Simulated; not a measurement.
**C₂H₆O₂Sn: single points with varied inputs**

Aim: run C₂H₆O₂Sn under a spread of inputs, and see what each costs and gives.

Program: an electronic-structure code, Gaussian basis. Level of theory: the settings change from run to run. These are calculated values, not measurements.

## Step 1: The relaxed structure

The geometry comes from an earlier relaxation with PBE0-D4 in a triple-zeta def2 set; it is a stationary point, not always the lowest conformer. Sn takes a core potential in def2 sets; no spin-orbit term is included.

SMILES `C[O][Sn][O]C`, 11 atoms, charge 0, spin multiplicity 1.

Atoms are counted from 1 here; the program's logs count them from 0.

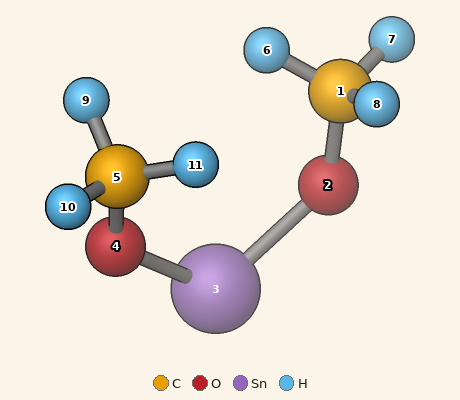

The geometry (carbon amber, oxygen red, tin purple, hydrogen blue); atoms are numbered from 1 in the order of the file.

## Step 2: PBE0/x2c-TZVPPall

Set apart from the defaults: D3(BJ) with three-body dispersion.

in.yaml

```yaml
crystal:
  periodic: [false, false, false]
  atoms:
    - {symbol: C, position_ang: [-0.653943, 1.413312, -0.780719]}
    - {symbol: O, position_ang: [0.479342, 1.037159, -1.510929]}
    - {symbol: Sn, position_ang: [1.653353, -0.549757, -1.552307]}
    - {symbol: O, position_ang: [1.089335, -1.562253, 0.046166]}
    - {symbol: C, position_ang: [0.275329, -1.294597, 1.152838]}
    - {symbol: H, position_ang: [-1.254211, 0.556648, -0.452409]}
    - {symbol: H, position_ang: [-1.291968, 2.048972, -1.404991]}
    - {symbol: H, position_ang: [-0.378163, 1.991700, 0.109856]}
    - {symbol: H, position_ang: [-0.755298, -1.626906, 0.976684]}
    - {symbol: H, position_ang: [0.656268, -1.841129, 2.022861]}
    - {symbol: H, position_ang: [0.245156, -0.230149, 1.413551]}
basis:
  gaussian: {orbitals: x2c-TZVPPall}
hamiltonian: {xc: {name: PBE0}, dispersion: d3bjatm}
```

Command:

```console
$ dft run in.yaml --threads 4 --pin off --events-out ev --progress --plain --max-ram 10444MiB
```

Log:

```text
Functional definition: PBE0
  name "PBE0"
  cite "Adamo & Barone, J. Chem. Phys. 110, 6158 (1999) doi:10.1063/1.478522"
  cite "Perdew, Burke & Ernzerhof, Phys. Rev. Lett. 77, 3865 (1996) doi:10.1103/PhysRevLett.77.3865"
  parent pbe
  parameter a = 0.25
  parameter kappa = 0.804
  parameter beta = 0.06672455060314922
  exchange = (1 - a)*pbe_x(kappa = kappa, mu = beta*pi^2/3) + a*exact_x
  correlation = pbe_c(beta = beta)
1684 factors; their error is unknown
mean field evaluation 1: about -174318.7813 eV, gradient 7.9e1 eV
mean field evaluation 2: about -174270.4667 eV, gradient 1.7e2 eV
mean field evaluation 4: about -174331.2581 eV, gradient 9.0e0 eV
mean field evaluation 8: about -174331.4166 eV, gradient 1.6e-1 eV
mean field evaluation 16: about -174331.8357 eV, gradient 3.4e-4 eV
mean field -174331.83565866 eV, -6406.5767940933 hartree, gradient 6.2e-5 eV, S^2 0.000000; 0 other end points of the search recorded, 0 dependent functions left out
reference -174331.83569173 eV, -6406.5767953088 hartree; 42, 42 occupied and 226, 226 virtual orbitals, 1684 factors
Total energy: -174332.03922392 eV, -6406.5842749789 hartree
Relativity: scalar
```

It took 3.6 s on 4 threads of Arm Neoverse V2, shared host; peak memory 0.66 GiB.

## Step 3: SPW92/def2-TZVPP

Set apart from the defaults: charge +1, multiplicity 2, high accuracy.

in.yaml, as its differences from that of step 2:

```diff
@@ -15,3 +15,7 @@
 basis:
-  gaussian: {orbitals: x2c-TZVPPall}
-hamiltonian: {xc: {name: PBE0}, dispersion: d3bjatm}
+  gaussian: {orbitals: def2-TZVPP}
+total_charge: 1
+magnetization: {spin_polarized: true, initial_magnetization: 1}
+hamiltonian: {xc: {name: SPW92}}
+accuracy: high
+output: {forces: true}
```

Launched as before.

Log (excerpt; [...] marks lines left out):

```text
Functional definition: SPW92
  name "SPW92"
  cite "Dirac, Proc. Camb. Phil. Soc. 26, 376 (1930) doi:10.1017/S0305004100016108"
  cite "Slater, Phys. Rev. 81, 385 (1951) doi:10.1103/PhysRev.81.385"
  cite "Perdew & Wang, Phys. Rev. B 45, 13244 (1992) doi:10.1103/PhysRevB.45.13244"
[...]
4812 factors; integrals over basis functions are off by at most 3.3e-8 eV
[...]
mean field -12032.91175896 eV, -442.2013509413 hartree, gradient 2.1e-8 eV, S^2 0.754221; 8 other end points of the search recorded, 0 dependent functions left out
[...]
reference -12032.91176334 eV, -442.2013511021 hartree; 28, 27 occupied and 230, 231 virtual orbitals, 4812 factors
Total energy: -12032.91176334 eV, -442.2013511021 hartree
Atom 0 at    -0.653943     1.413312    -0.780719 Å, force     0.076863    -0.370834    -1.436461 eV/Å
Atom 1 at     0.479342     1.037159    -1.510929 Å, force    -0.871467     0.941924     0.872769 eV/Å
Atom 2 at     1.653353    -0.549757    -1.552307 Å, force     0.928487    -0.309799    -0.884031 eV/Å
Atom 3 at     1.089335    -1.562253     0.046166 Å, force    -1.122859    -0.272675     1.027112 eV/Å
Atom 4 at     0.275329    -1.294597     1.152838 Å, force     1.463102    -0.169692    -0.033482 eV/Å
Atom 5 at    -1.254211     0.556648    -0.452409 Å, force    -0.070863    -0.366822     0.351271 eV/Å
Atom 6 at    -1.291968     2.048972    -1.404991 Å, force    -0.047926     0.228897    -0.110447 eV/Å
Atom 7 at    -0.378163     1.991700     0.109856 Å, force     0.358716     0.169109     0.512136 eV/Å
Atom 8 at    -0.755298    -1.626906     0.976684 Å, force    -0.538103    -0.101835    -0.342537 eV/Å
Atom 9 at     0.656268    -1.841129     2.022861 Å, force     0.036173    -0.214517     0.129507 eV/Å
Atom 10 at     0.245156    -0.230149     1.413551 Å, force    -0.212123     0.466245    -0.085838 eV/Å
Dipole moment:    -0.499993     0.165414     0.471671 e Å
```

Run time: 29 s. Hardware: 4 threads of Arm Neoverse V2, shared host; peak memory 2.1 GiB.

Largest force 1.552 eV/Å, ⟨S²⟩ 0.754.

## Step 4: B3LYP5/x2c-TZVPPall

This run has charge -1, multiplicity 2, atoms shaken by 0.15 Å.

in.yaml

```yaml
crystal:
  periodic: [false, false, false]
  atoms:
    - {symbol: C, position_ang: [-0.525795, 1.540722, -0.895473]}
    - {symbol: O, position_ang: [0.484528, 0.986576, -1.441467]}
    - {symbol: Sn, position_ang: [1.773071, -0.642669, -1.504106]}
    - {symbol: O, position_ang: [1.246629, -1.697897, 0.179395]}
    - {symbol: C, position_ang: [0.190315, -1.532617, 1.245072]}
    - {symbol: H, position_ang: [-1.527318, 0.453322, -0.387196]}
    - {symbol: H, position_ang: [-1.183797, 1.872200, -1.510091]}
    - {symbol: H, position_ang: [-0.358783, 2.142743, 0.181655]}
    - {symbol: H, position_ang: [-0.761365, -1.532158, 1.063903]}
    - {symbol: H, position_ang: [0.467768, -1.750083, 1.977425]}
    - {symbol: H, position_ang: [0.175867, -0.384137, 1.476655]}
basis:
  gaussian: {orbitals: x2c-TZVPPall}
total_charge: -1
magnetization: {spin_polarized: true, initial_magnetization: 1}
hamiltonian: {xc: {name: B3LYP5}}
```

The command is unchanged.

Log (excerpt; [...] marks lines left out):

```text
Functional definition: B3LYP5
  name "B3LYP5"
  cite "Stephens, Devlin, Chabalowski & Frisch, J. Phys. Chem. 98, 11623 (1994) doi:10.1021/j100096a001"
  cite "Becke, Phys. Rev. A 38, 3098 (1988) doi:10.1103/PhysRevA.38.3098"
  cite "Lee, Yang & Parr, Phys. Rev. B 37, 785 (1988) doi:10.1103/PhysRevB.37.785"
  cite "Vosko, Wilk & Nusair, Can. J. Phys. 58, 1200 (1980) doi:10.1139/p80-159"
[...]
1657 factors; their error is unknown
[...]
mean field -174336.34706346 eV, -6406.7425851620 hartree, gradient 7.0e-5 eV, S^2 0.752931; 0 other end points of the search recorded, 0 dependent functions left out
reference -174336.34733670 eV, -6406.7425952033 hartree; 43, 42 occupied and 225, 226 virtual orbitals, 1657 factors
Total energy: -174336.34733670 eV, -6406.7425952033 hartree
Relativity: scalar
```

Run time: 9 s. Hardware: 4 threads of Arm Neoverse V2, shared host; peak memory 1.1 GiB.

⟨S²⟩ 0.753.

## Step 5: SVWN5/def2-SVPD

in.yaml

```yaml
crystal:
  periodic: [false, false, false]
  atoms:
    - {symbol: C, position_ang: [-0.653943, 1.413312, -0.780719]}
    - {symbol: O, position_ang: [0.479342, 1.037159, -1.510929]}
    - {symbol: Sn, position_ang: [1.653353, -0.549757, -1.552307]}
    - {symbol: O, position_ang: [1.089335, -1.562253, 0.046166]}
    - {symbol: C, position_ang: [0.275329, -1.294597, 1.152838]}
    - {symbol: H, position_ang: [-1.254211, 0.556648, -0.452409]}
    - {symbol: H, position_ang: [-1.291968, 2.048972, -1.404991]}
    - {symbol: H, position_ang: [-0.378163, 1.991700, 0.109856]}
    - {symbol: H, position_ang: [-0.755298, -1.626906, 0.976684]}
    - {symbol: H, position_ang: [0.656268, -1.841129, 2.022861]}
    - {symbol: H, position_ang: [0.245156, -0.230149, 1.413551]}
basis:
  gaussian: {orbitals: def2-SVPD}
hamiltonian: {xc: {name: SVWN5}}
```

The command is unchanged.

Log:

```text
Functional definition: SVWN5
  name "SVWN5"
  cite "Dirac, Proc. Camb. Phil. Soc. 26, 376 (1930) doi:10.1017/S0305004100016108"
  cite "Slater, Phys. Rev. 81, 385 (1951) doi:10.1103/PhysRev.81.385"
  cite "Vosko, Wilk & Nusair, Can. J. Phys. 58, 1200 (1980) doi:10.1139/p80-159"
  exchange = slater_x
  correlation = vwn5_c
1445 factors; their error is unknown
mean field evaluation 1: about -12017.3514 eV, gradient 9.0e1 eV
mean field evaluation 2: about -11774.3936 eV, gradient 2.7e2 eV
mean field evaluation 4: about -12033.5179 eV, gradient 3.1e1 eV
mean field evaluation 8: about -12035.2546 eV, gradient 8.7e-2 eV
mean field evaluation 16: about -12035.2074 eV, gradient 1.8e-4 eV
mean field -12035.20737362 eV, -442.2857132240 hartree, gradient 2.1e-5 eV, S^2 0.000000; 0 other end points of the search recorded, 0 dependent functions left out
reference -12035.20741451 eV, -442.2857147267 hartree; 28, 28 occupied and 138, 138 virtual orbitals, 1445 factors
Total energy: -12035.20741451 eV, -442.2857147267 hartree
```

It took 0.85 s on 4 threads of Arm Neoverse V2, shared host.

## Step 6: B3LYP5/def2-TZVPD

Options: charge -1, multiplicity 2, restricted open-shell orbitals, atoms shaken by 0.08 Å.

in.yaml

```yaml
crystal:
  periodic: [false, false, false]
  atoms:
    - {symbol: C, position_ang: [-0.680059, 1.609872, -0.684867]}
    - {symbol: O, position_ang: [0.552749, 1.052395, -1.546851]}
    - {symbol: Sn, position_ang: [1.686766, -0.476652, -1.713404]}
    - {symbol: O, position_ang: [1.122474, -1.626385, -0.172115]}
    - {symbol: C, position_ang: [0.359858, -1.469069, 1.207897]}
    - {symbol: H, position_ang: [-1.137917, 0.545046, -0.470946]}
    - {symbol: H, position_ang: [-1.248911, 2.082990, -1.325598]}
    - {symbol: H, position_ang: [-0.164294, 1.956865, 0.243384]}
    - {symbol: H, position_ang: [-0.809057, -1.708726, 0.945859]}
    - {symbol: H, position_ang: [0.652449, -1.883507, 2.129439]}
    - {symbol: H, position_ang: [0.302182, -0.220717, 1.323856]}
basis:
  gaussian: {orbitals: def2-TZVPD}
total_charge: -1
magnetization: {spin_polarized: false, initial_magnetization: 1}
hamiltonian: {xc: {name: B3LYP5}}
```

Launched as before.

Log (excerpt; [...] marks lines left out):

```text
Functional definition: B3LYP5
  name "B3LYP5"
  cite "Stephens, Devlin, Chabalowski & Frisch, J. Phys. Chem. 98, 11623 (1994) doi:10.1021/j100096a001"
  cite "Becke, Phys. Rev. A 38, 3098 (1988) doi:10.1103/PhysRevA.38.3098"
  cite "Lee, Yang & Parr, Phys. Rev. B 37, 785 (1988) doi:10.1103/PhysRevB.37.785"
  cite "Vosko, Wilk & Nusair, Can. J. Phys. 58, 1200 (1980) doi:10.1139/p80-159"
[...]
1486 factors; their error is unknown
[...]
mean field -12094.96117511 eV, -444.4816249260 hartree, gradient 3.6e-5 eV, S^2 0.750000; 9 other end points of the search recorded, 0 dependent functions left out
reference -12094.96146573 eV, -444.4816356064 hartree; 29, 28 occupied and 235, 236 virtual orbitals, 1486 factors
Total energy: -12094.96146573 eV, -444.4816356064 hartree
```

It took 14 s on 4 threads of Arm Neoverse V2, shared host; peak memory 0.8 GiB.

## Step 7: B3LYP/def2-TZVPD

This run has atoms shaken by 0.15 Å, a grid of angular degree 23, D3(BJ) dispersion, relativity set to scalar, high accuracy.

in.yaml

```yaml
crystal:
  periodic: [false, false, false]
  atoms:
    - {symbol: C, position_ang: [-0.494831, 1.472209, -0.459957]}
    - {symbol: O, position_ang: [0.487248, 1.069477, -1.617615]}
    - {symbol: Sn, position_ang: [1.710611, -0.421667, -1.686503]}
    - {symbol: O, position_ang: [1.373132, -1.325926, -0.078240]}
    - {symbol: C, position_ang: [0.271562, -1.363559, 0.997874]}
    - {symbol: H, position_ang: [-1.132834, 0.225026, -0.525345]}
    - {symbol: H, position_ang: [-1.183740, 2.216768, -1.389991]}
    - {symbol: H, position_ang: [-0.103563, 2.139892, -0.027336]}
    - {symbol: H, position_ang: [-0.620576, -1.708677, 1.033347]}
    - {symbol: H, position_ang: [0.489165, -1.931367, 2.140449]}
    - {symbol: H, position_ang: [0.198142, -0.117116, 1.299055]}
basis:
  gaussian: {orbitals: def2-TZVPD, final_grid: {core_spheres: 8, valence_spheres: 7, degree: 23}}
hamiltonian: {xc: {name: B3LYP}, dispersion: d3bj, pseudopotentials: {relativity: scalar}}
accuracy: high
```

Same command.

Log (excerpt; [...] marks lines left out):

```text
Functional definition: B3LYP
  name "B3LYP"
  cite "Stephens, Devlin, Chabalowski & Frisch, J. Phys. Chem. 98, 11623 (1994) doi:10.1021/j100096a001"
  cite "Becke, Phys. Rev. A 38, 3098 (1988) doi:10.1103/PhysRevA.38.3098"
  cite "Lee, Yang & Parr, Phys. Rev. B 37, 785 (1988) doi:10.1103/PhysRevB.37.785"
  cite "Vosko, Wilk & Nusair, Can. J. Phys. 58, 1200 (1980) doi:10.1139/p80-159"
[...]
4621 factors; integrals over basis functions are off by at most 3.7e-9 eV
[...]
mean field -12099.65679806 eV, -444.6541858867 hartree, gradient 5.9e-8 eV, S^2 0.000000; 0 other end points of the search recorded, 0 dependent functions left out
reference -12099.65684169 eV, -444.6541874903 hartree; 28, 28 occupied and 236, 236 virtual orbitals, 4621 factors
Total energy: -12100.09499560 eV, -444.6702893492 hartree
Relativity: scalar
```

Wall time 13 s (4 threads of Arm Neoverse V2, shared host); peak memory 2.2 GiB.

## Step 8: HF/def2-mTZVPP

Options: multiplicity 3, restricted open-shell orbitals.

in.yaml

```yaml
crystal:
  periodic: [false, false, false]
  atoms:
    - {symbol: C, position_ang: [-0.653943, 1.413312, -0.780719]}
    - {symbol: O, position_ang: [0.479342, 1.037159, -1.510929]}
    - {symbol: Sn, position_ang: [1.653353, -0.549757, -1.552307]}
    - {symbol: O, position_ang: [1.089335, -1.562253, 0.046166]}
    - {symbol: C, position_ang: [0.275329, -1.294597, 1.152838]}
    - {symbol: H, position_ang: [-1.254211, 0.556648, -0.452409]}
    - {symbol: H, position_ang: [-1.291968, 2.048972, -1.404991]}
    - {symbol: H, position_ang: [-0.378163, 1.991700, 0.109856]}
    - {symbol: H, position_ang: [-0.755298, -1.626906, 0.976684]}
    - {symbol: H, position_ang: [0.656268, -1.841129, 2.022861]}
    - {symbol: H, position_ang: [0.245156, -0.230149, 1.413551]}
basis:
  gaussian: {orbitals: def2-mTZVPP}
magnetization: {spin_polarized: false, initial_magnetization: 2}
hamiltonian: {xc: {name: HF}}
output: {forces: true}
```

Launched as before.

Log (excerpt; [...] marks lines left out):

```text
Functional definition: HF
  name "HF"
  cite "Fock, Z. Phys. 61, 126 (1930) doi:10.1007/BF01340294"
  parent pbe
[...]
1502 factors; integrals over basis functions are off by at most 1.2e-3 eV
[...]
mean field -12035.63704638 eV, -442.3015034066 hartree, gradient 2.5e-5 eV, S^2 2.000000; 0 other end points of the search recorded, 0 dependent functions left out
[...]
reference -12035.63704638 eV, -442.3015034066 hartree; 29, 27 occupied and 123, 125 virtual orbitals, 1502 factors
Total energy: -12035.63704638 eV, -442.3015034066 hartree
Atom 0 at    -0.653943     1.413312    -0.780719 Å, force    -0.179197    -0.186371     0.135989 eV/Å
Atom 1 at     0.479342     1.037159    -1.510929 Å, force     0.351486     0.151537    -0.418849 eV/Å
Atom 2 at     1.653353    -0.549757    -1.552307 Å, force    -1.312706     0.433624     1.238523 eV/Å
Atom 3 at     1.089335    -1.562253     0.046166 Å, force     0.346287    -0.380929    -0.239597 eV/Å
Atom 4 at     0.275329    -1.294597     1.152838 Å, force    -0.067966     0.268205     0.096185 eV/Å
Atom 5 at    -1.254211     0.556648    -0.452409 Å, force     0.201097     0.286375    -0.165935 eV/Å
Atom 6 at    -1.291968     2.048972    -1.404991 Å, force     0.285486    -0.242943     0.122479 eV/Å
Atom 7 at    -0.378163     1.991700     0.109856 Å, force    -0.006379    -0.223026    -0.297925 eV/Å
Atom 8 at    -0.755298    -1.626906     0.976684 Å, force     0.353472     0.108811    -0.031689 eV/Å
Atom 9 at     0.656268    -1.841129     2.022861 Å, force    -0.035302     0.158107    -0.357592 eV/Å
Atom 10 at     0.245156    -0.230149     1.413551 Å, force     0.063722    -0.373390    -0.081588 eV/Å
Dipole moment:     0.077655    -0.025569    -0.073386 e Å
```

Wall time 2.5 s (4 threads of Arm Neoverse V2, shared host).

Largest force 1.856 eV/Å, dipole 0.53 D.

## Step 9: BLYP/def2-TZVPP

in.yaml, as its differences from that of step 8:

```diff
@@ -15,5 +15,3 @@
 basis:
-  gaussian: {orbitals: def2-mTZVPP}
-magnetization: {spin_polarized: false, initial_magnetization: 2}
-hamiltonian: {xc: {name: HF}}
-output: {forces: true}
+  gaussian: {orbitals: def2-TZVPP}
+hamiltonian: {xc: {name: BLYP}}
```

The command is unchanged.

Log:

```text
Functional definition: BLYP
  name "BLYP"
  cite "Becke, Phys. Rev. A 38, 3098 (1988) doi:10.1103/PhysRevA.38.3098"
  cite "Lee, Yang & Parr, Phys. Rev. B 37, 785 (1988) doi:10.1103/PhysRevB.37.785"
  parameter beta = 0.0042
  parameter a = 0.04918
  parameter b = 0.132
  parameter c = 0.2533
  parameter d = 0.349
  exchange = b88_x(beta = beta)
  correlation = lyp_c(a = a, b = b, c = c, d = d)
1404 factors; their error is unknown
mean field evaluation 1: about -12076.5827 eV, gradient 1.0e2 eV
mean field evaluation 2: about -11816.8631 eV, gradient 2.9e2 eV
mean field evaluation 4: about -12096.3287 eV, gradient 2.9e1 eV
mean field evaluation 8: about -12097.8665 eV, gradient 1.9e-1 eV
mean field evaluation 16: about -12097.8468 eV, gradient 5.3e-4 eV
mean field -12097.84678169 eV, -444.5876690119 hartree, gradient 5.2e-5 eV, S^2 0.000000; 0 other end points of the search recorded, 0 dependent functions left out
reference -12097.84717817 eV, -444.5876835826 hartree; 28, 28 occupied and 230, 230 virtual orbitals, 1404 factors
Total energy: -12097.84717817 eV, -444.5876835826 hartree
```

It took 2 s on 4 threads of Arm Neoverse V2, shared host.

## Step 10: All runs side by side

```csv
level,charge,multiplicity,geometry,functions,energy (eV),time
PBE0/x2c-TZVPPall,0,1,relaxed,268,-174332.039,3.6 s
SPW92/def2-TZVPP,1,2,relaxed,258,-12032.912,29 s
B3LYP5/x2c-TZVPPall,-1,2,shaken,268,-174336.347,9 s
SVWN5/def2-SVPD,0,1,relaxed,166,-12035.207,0.85 s
B3LYP5/def2-TZVPD,-1,2,shaken,264,-12094.961,14 s
B3LYP/def2-TZVPD,0,1,shaken,264,-12100.095,13 s
HF/def2-mTZVPP,0,3,relaxed,152,-12035.637,2.5 s
BLYP/def2-TZVPP,0,1,relaxed,258,-12097.847,2 s
```

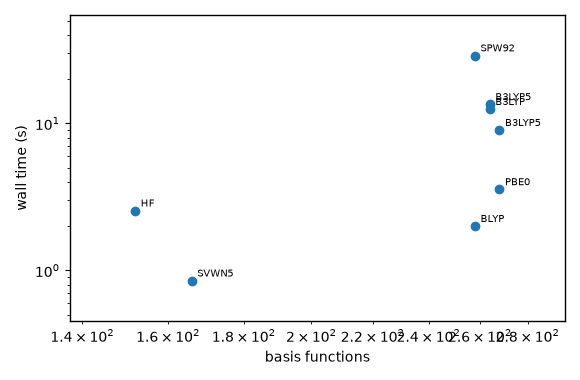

Wall time against the number of basis functions (shared host).

## Step 11: What came out

| quantity | value |
| --- | --- |
| runs | 8 |
| quickest | SVWN5/def2-SVPD, 0.85 s |
| slowest | SPW92/def2-TZVPP, 29 s |
| spread of total energies, same state and geometry | 162296.8 eV |

What this shows: Run time spans a factor of 34, from SVWN5/def2-SVPD to SPW92/def2-TZVPP. The jobs differ in tasks and options as well as level. The totals spread over 162297 eV; they can't be compared across methods or bases. Some of these runs are scalar-relativistic and others not, which shifts the totals of all-electron atoms past neon by eV; core potentials, where a basis has them, take the core out of the total altogether.
